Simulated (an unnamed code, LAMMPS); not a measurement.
**What do other settings change for free surface of ionic liquid triethylsulfonium formate with water at 380 K (81 atoms)?**

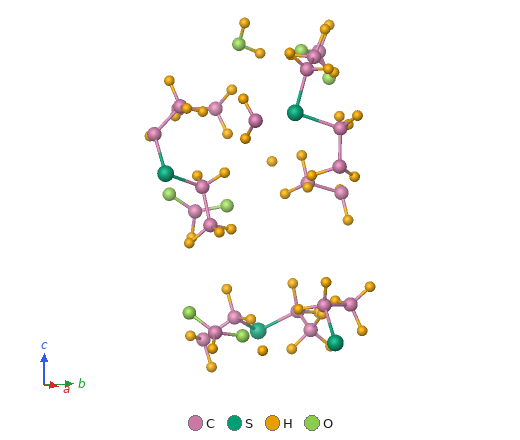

The cell (carbon pink, sulfur teal, hydrogen orange, oxygen green). Bonds to atoms that aren't drawn are left out. Some periodic images of atoms are drawn too.

The cell holds 81 atoms: 21 C, 3 S, 50 H and 7 O. Its edges and angles: a = 8.668 Å, b = 8.668 Å, c = 21.472 Å, α = 90.0°, β = 90.0°, γ = 90.0°. 3 triethylsulfonium, 3 formate, 1 H2O placed at random, at 0.984 g/cm³, as a film with 10 Å of vacuum; overlaps pushed apart, then 10 ps at 430 K with MMFF94 bonds, angles, torsions, charges and radii (Halgren, J. Comput. Chem. 17, 490 (1996)) in harmonic and 12-6 forms; SPC/E water (Berendsen, Grigera and Straatsma, J. Phys. Chem. 91, 6269 (1987)); charges of ions scaled by 0.8. Snapshot after 30 ps at 380 K and fixed volume. Vacuum lies along c.

Geometry: as in the input.

Reference run: Kohn-Sham DFT, PBE+D3(BJ), PAW (set soft_2), plane waves (unnamed code), cutoff 420 eV, Γ point, fermi-dirac smearing of 0.025 eV.

```
r.m.s. force component                           : 1.023 eV/Å
gap (highest filled to lowest empty level) : 1.459 eV
SCF cycles                                       : 10
time                                             : 13 s on 4 threads of Arm Neoverse V1, shared host
```

Q: Estimate how much each variant changes the results, and its time and memory.
- isolated slab (cell lengthened by the program)
- spin polarised
- norm-conserving potentials (1240 eV)
- functional HSE06+D3(BJ)
- functional revPBE+D3(BJ)
- functional PBEsol+D3(BJ)
- cutoff 350 eV

Each row is set against the plane-wave reference (Kohn-Sham DFT, PBE+D3(BJ), PAW (set soft_2), plane waves; r.m.s. force component 1.02 eV/Å). Energies are set beside the reference only for runs with its functional, potentials and electron count. Times are for 4 threads of Arm Neoverse V1, shared host. The reference's time includes grids, which some other runs skip.

```csv
run,"Δ force, r.m.s. (meV/Å)",share of r.m.s. force (%),Δ energy (meV/atom),Δ gap (eV),cycles,time,host memory (GiB)
reference,-,-,-,-,10,13 s,1.3
isolated slab (cell lengthened by the program),3.02,0.296,0.132,-0.0851,10,34 s,2.8
spin polarised §,0.011,0.0011,0,1.0e-4,20,25 s,1.9
norm-conserving potentials (1240 eV),11.2,1.09,-,-0.0011,12,67 s,4.6
functional HSE06+D3(BJ),231,22.6,-,1.70,21,2.3 min,2.6
functional revPBE+D3(BJ),64.9,6.34,-,-0.0321,10,13 s,1.3
functional PBEsol+D3(BJ),124,12.2,-,0.0152,10,12 s,1.3
cutoff 350 eV,24.4,2.39,21.4,0.0021,10,11 s,1.1
```

§ No starting moments were typed, so this run doesn't test for magnetism.

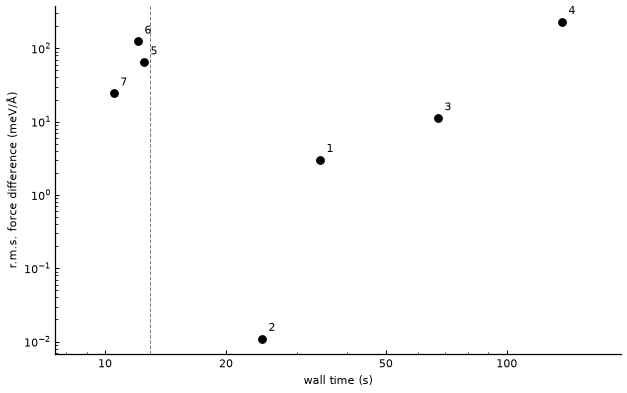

Force difference from the reference against wall time; the dashed line marks the reference's time. Points: 1 isolated slab (cell lengthened by the program); 2 spin polarised; 3 norm-conserving potentials (1240 eV); 4 functional HSE06+D3(BJ); 5 functional revPBE+D3(BJ); 6 functional PBEsol+D3(BJ); 7 cutoff 350 eV.

Among the changes of functional, dispersion, potentials or spin set against this reference that can be judged, functional HSE06+D3(BJ) moves the forces most, by 231 meV/Å r.m.s. (23 %). Left aside here: spin polarised (0.011 meV/Å). The setting cutoff 350 eV changes forces by 24 meV/Å r.m.s. The gap changes by +1.70 eV with HSE06 (besides, the parameters of the dispersion term change with the functional). 

[Logs are printed without paths, hosts, clocks, repeated set-up lines and the standing remarks that a program may print on its own settings, such as how far it seeks lower states.]

[Hosts, paths, dates, database ids (printed as entryN), source tags and the programs' standing remarks are cut or masked in the printed files.]

[The MMFF94 radii named for the starting cell were scaled by 0.96; in molecules described by MMFF94, hydrogen bound to N, O or S took a small fixed 12-6 site in their place.]
